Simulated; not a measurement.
**Single-point calculation of Mo₁₂C**

The run: single-point calculation of Mo₁₂C (slab, 13 atoms in the cell). Method and program: DFT, LDA, plane waves, PAW, no spin polarisation.

The structure derives from an entry of the Crystallography Open Database.

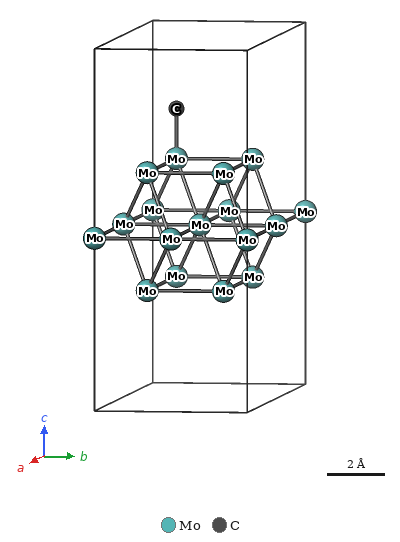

Fig. 1: The input geometry (ball-and-stick view of the cell of the calculation, with the vacuum cut short, seen slightly off an axis). An atom can appear more than once, as a periodic image. Near neighbours in the periodic cell (some may lie outside the picture): Mo has 6 Mo at 2.63 to 2.69 Å; Mo has 8 Mo at 2.63 to 2.69 Å; Mo has 1 C at 1.80 Å and 6 Mo at 2.63 to 2.69 Å; C has 1 Mo at 1.80 Å.

## The input
```yaml
crystal:
  lattice:
    - [5.3887247571, 0.0, 0.0]
    - [-1.7962415857, 5.0805384236, 0.0]
    - [0.0, 0.0, 19.7413781192]
  atoms:
    - { symbol: Mo, position: [0.25, 0.25, 0.2026200996] }
    - { symbol: Mo, position: [0.25, 0.75, 0.2026200996] }
    - { symbol: Mo, position: [0.75, 0.25, 0.2026200996] }
    - { symbol: Mo, position: [0.75, 0.75, 0.2026200996] }
    - { symbol: Mo, position: [0.0, 0.0, 0.3100443415] }
    - { symbol: Mo, position: [0.0, 0.5, 0.3100443415] }
    - { symbol: Mo, position: [0.5, 0.0, 0.3100443415] }
    - { symbol: Mo, position: [0.5, 0.5, 0.3100443415] }
    - { symbol: Mo, position: [0.25, 0.25, 0.4174672138] }
    - { symbol: Mo, position: [0.25, 0.75, 0.4174672138] }
    - { symbol: Mo, position: [0.75, 0.25, 0.4174672138] }
    - { symbol: Mo, position: [0.75, 0.75, 0.4174672138] }
    - { symbol: C, position: [0.25, 0.25, 0.5085530322] }
basis:
  ecutwfc: 420
kpoints:
  mp_grid: { grid: [5, 5, 1] }
hamiltonian:
  xc: lda
  pseudopotentials: { kind: paw, source: dft }
scf:
  occupations: { method: gaussian, width: 0.1 }
output:
  forces: true
  eigenvalues: true
efield:
  axis: 3
  dipole_correction: true
  ramp_width: 0.04
```

Machine: 4 threads of Arm Neoverse N1, 98 GiB of memory available, shared host.

Run as:
```bash
dft run input.yaml --threads 4 --pin off --max-ram 12288MiB --backend cpu --events-out ev --progress --plain --runs-dir out
```

## What the program printed
```
Warning: basis.ecutwfc = 420 eV is below the records' recommended 820 eV, and the density's cutoff is lower with it unless basis.ecutrho_ratio is high enough to keep the records' density cutoff: compare with a run at a higher cutoff
Engine: dft, aarch64-unknown-linux-gnu
Pseudopotentials: kind: paw
Pseudopotential: Mo, paw, valence charge 14, recommended cutoff 500 eV (normal), Mo.paw
Pseudopotential: C, paw, valence charge 4, recommended cutoff 820 eV (normal), C.paw
Functional definition: SPW92
  exchange = slater_x
  correlation = pw_c
Crystal: 13 atoms, lattice volume = 540.472 Å³
Basis set: ecut = 420 eV, 10549 PW (Γ)
Bands: 104, of which v1, the nominal top of the filled ones, is band 86 counted from 1 (85 counted from 0)
Symmetry: 4 space group operations
Space group: Cmm2 (ITA 35), of the structure as read, at distance tolerance 8.1e-5 Å
k-points: 9 of 25
Non-local potential: Mo, projectors of the file, l = 0: 3, l = 1: 3, l = 2: 2, l = 3: 2
Non-local potential: C, projectors of the file, l = 0: 2, l = 1: 2
PAW form: soft (Blöchl's): semilocal exchange-correlation on the pseudo side does not see the compensation charge
PAW frozen core: Mo, regenerated for the run's functional, and the local potential with it (the file was generated under x = pbe(κ = 0.804, μ = 0.2195149727645171), c = pbe(β = 0.06672455060314922))
PAW frozen core: C, regenerated for the run's functional, and the local potential with it (the file was generated under x = pbe(κ = 0.804, μ = 0.2195149727645171), c = pbe(β = 0.06672455060314922))
PAW one-centre angular grid: Mo, 590 points (default); XC on 64 Gauss nodes
PAW one-centre angular grid: C, 110 points (default); XC on 64 Gauss nodes
Initial density: superposition of atomic densities (neutral atoms: chi_scale 0, normalization atom)
Initial wavefunctions: pseudopotential atomic-orbital guess
Functional: x = slater, c = lda
SCF iter   1: F=—  HF=-58363.289973 eV  |F-HF|=—  |Δ(HF+E_count)|=         —  Δρ=7.11e-2  dr2=5.87e1  ethr=3.10e-3  p=0.000 e·Å  D=6.09e-8 V/Å  ΔV_dip=-0.00 eV  dr2_dipole=6.62e0  V_vac-E_F(+/−)=6.67/6.67 eV  ⟨swp⟩=9.6  Hψ=4813  notcnv=0
efield: sawtooth ramp at fractional position 0.8356 (placed from the atoms, in the widest stretch of the axis that holds none; the zero of the levels goes with the place), width 0.0400; the density the first Hamiltonian is built on has a dipole p = 0.000 e·Å; the dipole correction subtracts the counter field D = 6.09e-8 V/Å, which shifts the + side's vacuum level by -0.00 eV against the − side's; the planar-averaged density in the ramp window peaks in size at 3.2e-7 e/Å³
preconditioner: auto → LDOS  [metal: Δε(μ)=0.012 eV  Ē_g=4.651 eV  σ=0.100 eV  W_gap=0.07  n_scr=94 (ndim 8)  ℏωp=13.9 eV  f_vac=0.551  D(μ)=15.36/eV (n_scr^D=94)  β→1.0]
SCF iter   2: F=—  HF=-58354.820221 eV  |F-HF|=—  |Δ(HF+E_count)|=    8.47e0  Δρ=4.55e-2  dr2=3.56e1  ethr=3.10e-3  p=-0.251 e·Å  D=-8.40e-2 V/Å  ΔV_dip=1.66 eV  dr2_dipole=1.10e1  V_vac-E_F(+/−)=7.02/5.36 eV  ⟨swp⟩=4.2  Hψ=2460  notcnv=0  defer=70
SCF iter   3: F=—  HF=-58351.974170 eV  |F-HF|=—  |Δ(HF+E_count)|=    2.85e0  Δρ=1.23e-2  dr2=1.82e0  ethr=3.10e-3  p=-0.047 e·Å  D=-1.56e-2 V/Å  ΔV_dip=0.31 eV  dr2_dipole=5.22e-1  V_vac-E_F(+/−)=5.70/5.39 eV  ⟨swp⟩=3.1  Hψ=1924  notcnv=0  defer=70
SCF iter   4: F=—  HF=-58351.793686 eV  |F-HF|=—  |Δ(HF+E_count)|=   1.80e-1  Δρ=2.83e-3  dr2=6.83e-2  ethr=1.06e-3  p=-0.117 e·Å  D=-3.92e-2 V/Å  ΔV_dip=0.77 eV  dr2_dipole=1.05e-2  V_vac-E_F(+/−)=5.92/5.14 eV  ⟨swp⟩=2.2  Hψ=1154  notcnv=0  defer=66
SCF iter   5: F=—  HF=-58351.781487 eV  |F-HF|=—  |Δ(HF+E_count)|=   1.22e-2  Δρ=9.22e-4  dr2=7.49e-3  ethr=3.97e-5  p=-0.137 e·Å  D=-4.60e-2 V/Å  ΔV_dip=0.91 eV  dr2_dipole=1.11e-4  V_vac-E_F(+/−)=5.96/5.05 eV  ⟨swp⟩=3.6  Hψ=2160  notcnv=0  defer=65
SCF iter   6: F=—  HF=-58351.780867 eV  |F-HF|=—  |Δ(HF+E_count)|=   6.19e-4  Δρ=3.60e-4  dr2=1.93e-3  ethr=4.36e-6  p=-0.144 e·Å  D=-4.80e-2 V/Å  ΔV_dip=0.95 eV  dr2_dipole=3.41e-4  V_vac-E_F(+/−)=5.98/5.03 eV  ⟨swp⟩=2.1  Hψ=1327  notcnv=0  defer=65
SCF iter   7: F=—  HF=-58351.780801 eV  |F-HF|=—  |Δ(HF+E_count)|=   6.64e-5  Δρ=9.50e-5  dr2=8.80e-5  ethr=1.12e-6  p=-0.146 e·Å  D=-4.89e-2 V/Å  ΔV_dip=0.97 eV  dr2_dipole=8.07e-6  V_vac-E_F(+/−)=5.98/5.02 eV  ⟨swp⟩=2.3  Hψ=1255  notcnv=0  defer=65
SCF iter   8: F=—  HF=-58351.781293 eV  |F-HF|=—  |Δ(HF+E_count)|=   4.92e-4  Δρ=4.43e-5  dr2=2.36e-5  ethr=5.12e-8  p=-0.148 e·Å  D=-4.95e-2 V/Å  ΔV_dip=0.98 eV  dr2_dipole=1.12e-6  V_vac-E_F(+/−)=5.99/5.01 eV  ⟨swp⟩=3.0  Hψ=1711  notcnv=0  defer=65
SCF iter   9: F=—  HF=-58351.781292 eV  |F-HF|=—  |Δ(HF+E_count)|=   6.17e-7  Δρ=1.73e-5  dr2=4.14e-6  ethr=1.37e-8  p=-0.148 e·Å  D=-4.96e-2 V/Å  ΔV_dip=0.98 eV  dr2_dipole=5.40e-7  V_vac-E_F(+/−)=5.99/5.01 eV  ⟨swp⟩=2.0  Hψ=1132  notcnv=0  defer=65
SCF iter  10: F=—  HF=-58351.781292 eV  |F-HF|=—  |Δ(HF+E_count)|=   2.06e-7  Δρ=4.50e-6  dr2=2.65e-7  ethr=2.41e-9  p=-0.148 e·Å  D=-4.97e-2 V/Å  ΔV_dip=0.98 eV  dr2_dipole=1.79e-8  V_vac-E_F(+/−)=5.99/5.01 eV  ⟨swp⟩=2.0  Hψ=1378  notcnv=0  defer=65
SCF iter  11: F=-58351.781292 eV  HF=-58351.781292 eV  |F-HF|=7.90e-9  |Δ(HF+E_count)|=   5.00e-9  Δρ=1.09e-6  dr2=1.14e-8  ethr=5.81e-11  p=-0.148 e·Å  D=-4.97e-2 V/Å  ΔV_dip=0.98 eV  dr2_dipole=1.03e-9  V_vac-E_F(+/−)=5.99/5.01 eV  ⟨swp⟩=18.1  Hψ=4955  notcnv=0
SCF 1 converged in 11 iterations: F = -58351.781292 eV  dr2 = 1.14e-8
  greatest PAW one-centre occupation: 0.989 electrons in one spin orbital (limit 2), on the Mo atom at site 8 (counted from 0), in its partial waves of l = 0
```

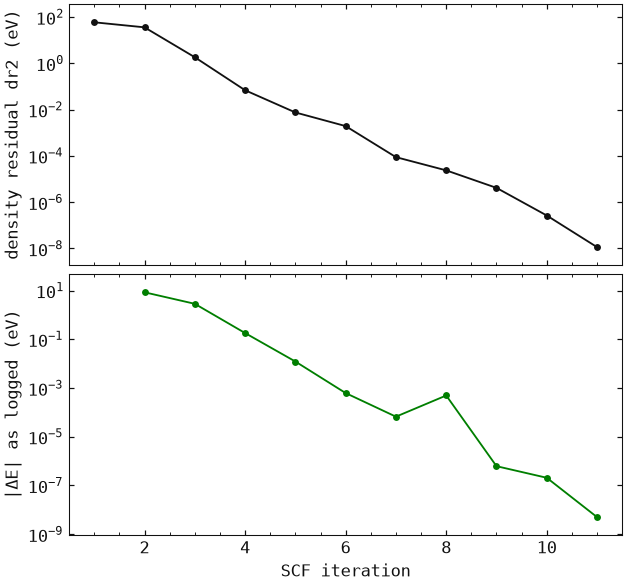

Fig. 2: Convergence of the self-consistent field: density residual dr2 and size of the energy change against the SCF iteration. The residual falls at every step.

```
SCF converged after 11 iterations
Free energy (F): -58351.781292 eV
Harris-Foulkes:  -58351.781292 eV  (|F-HF|=7.90e-9)
Internal energy: -58351.709368 eV  (E = F + TS)
E sigma→0 (E₀):  -58351.745330 eV
Entropy (-TS):   -0.071925 eV (-5.533 meV/atom)
Fermi energy:    3.886310 eV
Dipole field:    D = -0.049727 V/Å  (p = -0.148526 e·Å, saw-weighted, corrected)
Work function:   Φ+ = 5.9881 eV   Φ− = 5.0064 eV
Levels:          The Fermi level and band energies are counted from a zero that moves with the ramp; work functions are not
--- Per-component energies (eV) ---
  E_band       = -3514.177278
  E_kinetic    = 6725.667607
  E_local      = -158298.441637  (includes V_loc(G=0)·N_el)
  E_nonlocal   = 2785.690742
  E_hartree    = 74892.515799
  E_xc         = -4251.460886
  E_vxc        = -3596.124051  (∫ρ·V_xc dr)
  E_paw        = -35122.336467  (= ΣΔE_a)
  E_vpaw       = -909.091111  (= ΣTr[D̂ρ^β])
  E_aug_tail   = 0.000060  (compensation charges beyond the density's cutoff)
  E_efield     = 0.003693  (sawtooth field / dipole correction)
  E_vefield    = -6.902919  (∫n·V_field dr)
  E_ewald      = 54910.904285
  E_core_change = 5.747437  (= ΣΔE_core)
  E_smearing   = -0.071925  (= −TS)
  E_closure    = -0.000000  (closes the sum)
  Σ components = -58351.781292   (vs F -58351.781292, Δ=0.00e0)
--- Forces (eV/Å), atoms counted from 1 ---
  atom   1  Mo     0.00000000     0.00000000     0.02808189
  atom   2  Mo     0.00000000     0.00000000    -0.14720663
  atom   3  Mo     0.00000000     0.00000000    -0.14720663
  atom   4  Mo     0.00000000     0.00000000     0.26229262
  atom   5  Mo    -0.35519703    -0.50232445    -0.80039806
  atom   6  Mo    -0.14356121     0.10151310     0.11323958
  atom   7  Mo     0.14356121    -0.10151310     0.11323958
  atom   8  Mo     0.35519703     0.50232445    -0.80039806
  atom   9  Mo     0.00000000     0.00000000     0.45300200
  atom  10  Mo     0.00000000     0.00000000     0.60947766
  atom  11  Mo    -0.00000000     0.00000000     0.60947766
  atom  12  Mo    -0.00000000     0.00000000    -0.41884930
  atom  13  C      0.00000000     0.00000000     0.11884480
  max |Σ_I F_I| component: 6.40e-3 eV/Å
--- Band table (eV; the first three rows and the last of 9) ---
  k-point 0: bands = ["-57.2099", "-56.9921", "-56.9730", "-56.9376", "-56.9133", "-56.8605", "-56.8279", "-56.7681", "-56.7539", "-56.7419", "-56.6296", "-56.3379", "-32.0371", "-32.0344", "-32.0045", "-31.8714", "-31.8369", "-31.8237", "-31.6088", "-31.5380", "-31.5183", "-31.4826", "-31.4618", "-31.4221", "-31.1384", "-31.0138", "-31.0136", "-30.9690", "-30.9483", "-30.9429", "-30.9414", "-30.9083", "-30.9048", "-30.8539", "-30.8511", "-30.5416", "-30.5384", "-30.5308", "-30.5206", "-30.4918", "-30.4619", "-30.4090", "-30.3949", "-30.3561", "-30.3396", "-30.2702", "-30.2013", "-30.1386", "-4.6347", "-2.5395", "-1.5492", "-1.4158", "-1.3113", "-1.2262", "-1.2076", "-1.0622", "-0.9953", "-0.9829", "-0.8989", "-0.2861", "0.1202", "0.1215", "0.4029", "0.4788", "0.5133", "0.7315", "0.7381", "0.7746", "0.8582", "1.0453", "1.1474", "1.5697", "2.3589", "2.4336", "2.5626", "2.7456", "2.8433", "2.9120", "3.0931", "3.1830", "3.8026", "3.9727", "4.1782", "4.1795", "4.9476", "5.0153", "5.1429", "5.2233", "5.2363", "5.2605", "5.3645", "5.4993", "5.6108", "5.6128", "5.6444", "5.6888", "5.7839", "5.8351", "5.8884", "5.9140", "5.9459", "6.1148", "6.3060", "6.4825"]
  k-point 1: bands = ["-57.1900", "-57.0102", "-56.9741", "-56.9278", "-56.9163", "-56.8519", "-56.8266", "-56.7731", "-56.7491", "-56.7458", "-56.6417", "-56.3410", "-31.9995", "-31.9410", "-31.9400", "-31.8386", "-31.7982", "-31.7695", "-31.5714", "-31.5330", "-31.4933", "-31.4409", "-31.4171", "-31.3899", "-31.2087", "-31.1007", "-31.0619", "-31.0061", "-30.9861", "-30.9481", "-30.9304", "-30.8804", "-30.8411", "-30.7980", "-30.7774", "-30.6464", "-30.5985", "-30.5759", "-30.5430", "-30.5012", "-30.4974", "-30.4337", "-30.4299", "-30.4039", "-30.3507", "-30.3156", "-30.2566", "-30.1681", "-4.6093", "-2.2344", "-1.2591", "-1.1440", "-1.1014", "-1.0946", "-0.9296", "-0.8124", "-0.7848", "-0.7398", "-0.6555", "0.0247", "0.1189", "0.4572", "0.5440", "0.5685", "0.6497", "0.8165", "0.8341", "0.8557", "0.8891", "1.2032", "1.2866", "1.6151", "2.1278", "2.1690", "2.3167", "2.4258", "2.6709", "2.7871", "2.8964", "3.3371", "3.4243", "3.6329", "3.7733", "3.9627", "4.2281", "4.5550", "4.7157", "4.8370", "4.9427", "5.0361", "5.1598", "5.1807", "5.2907", "5.3320", "5.5451", "5.5633", "5.6843", "5.7196", "5.7553", "5.8390", "5.8607", "6.0621", "6.2285", "6.2744"]
  k-point 2: bands = ["-57.1371", "-57.0682", "-56.9602", "-56.9395", "-56.8929", "-56.8410", "-56.8213", "-56.7960", "-56.7594", "-56.7167", "-56.6728", "-56.3460", "-31.9080", "-31.8456", "-31.7588", "-31.7146", "-31.6984", "-31.6949", "-31.6008", "-31.5667", "-31.4937", "-31.4091", "-31.3143", "-31.2482", "-31.1781", "-31.1466", "-31.1189", "-31.0968", "-30.9637", "-30.9448", "-30.9025", "-30.8948", "-30.8668", "-30.8023", "-30.7732", "-30.7331", "-30.6914", "-30.6396", "-30.6278", "-30.5916", "-30.5787", "-30.5393", "-30.5004", "-30.4089", "-30.3997", "-30.3458", "-30.3338", "-30.1778", "-4.5730", "-1.5025", "-1.0061", "-0.7013", "-0.5000", "-0.4794", "-0.4090", "-0.3712", "-0.3273", "-0.1810", "-0.0767", "0.0203", "0.4571", "0.7001", "0.7115", "0.7455", "0.8468", "0.8798", "0.9661", "0.9938", "1.0874", "1.4349", "1.5806", "1.6676", "1.7468", "1.9210", "2.0565", "2.2435", "2.3794", "2.4318", "2.8285", "2.9255", "2.9806", "3.0797", "3.1798", "3.3548", "3.7423", "3.8208", "3.9628", "4.1254", "4.3788", "4.4690", "4.5691", "4.7714", "4.8899", "5.0138", "5.0765", "5.1591", "5.1926", "5.3901", "5.4756", "5.6035", "5.6342", "5.6523", "5.7210", "5.8393"]
  k-point 8: bands = ["-57.1108", "-57.0162", "-56.9943", "-56.9762", "-56.8612", "-56.8267", "-56.8015", "-56.7858", "-56.7674", "-56.7524", "-56.7101", "-56.3540", "-31.7556", "-31.7466", "-31.7266", "-31.6425", "-31.6097", "-31.6017", "-31.5289", "-31.2979", "-31.2483", "-31.2473", "-31.1800", "-31.1594", "-31.1280", "-31.1243", "-31.1159", "-31.0882", "-31.0294", "-30.9876", "-30.9588", "-30.9393", "-30.9191", "-30.8644", "-30.8565", "-30.8053", "-30.7834", "-30.7414", "-30.6983", "-30.6430", "-30.6364", "-30.6115", "-30.5911", "-30.5577", "-30.5383", "-30.4763", "-30.4564", "-30.3763", "-4.5554", "-1.1068", "-0.6628", "-0.4253", "-0.3680", "-0.1508", "-0.1105", "-0.0697", "0.1860", "0.1913", "0.3131", "0.6461", "0.6575", "0.7334", "0.8639", "0.8901", "1.0469", "1.1420", "1.3466", "1.4850", "1.5630", "1.7834", "1.8053", "2.0476", "2.0838", "2.2082", "2.2370", "2.2685", "2.4078", "2.4580", "2.7982", "2.8454", "3.0434", "3.1141", "3.3318", "3.4427", "3.4455", "3.4839", "3.6027", "3.6825", "3.7090", "3.8590", "3.9591", "4.2895", "4.3320", "4.5148", "4.6273", "4.6979", "4.7014", "4.8284", "4.9280", "5.1308", "5.2374", "5.3235", "5.7864", "6.0146"]
```

## Summary

| quantity | value |
| --- | --- |
| outcome | converged |
| electrons treated | 172 |
| free energy | −58351.7813 eV |
| Fermi energy | 3.886 eV |
| gap on the k-point mesh | none (metallic) |
| largest force (length of the vector) | 1.010 eV/Å |
| wall time | 29 s (CPU time 1.9 min) |
| peak memory | 1.3 GiB |

Settings chosen away from the usual ones: hamiltonian.pseudopotentials set to {"kind": "paw", "source": "dft"}. These settings are looser than, or depart from, a standard set-up, so the numbers are not reference values for this system. Warnings of the run: the cutoff is below the recommended one.
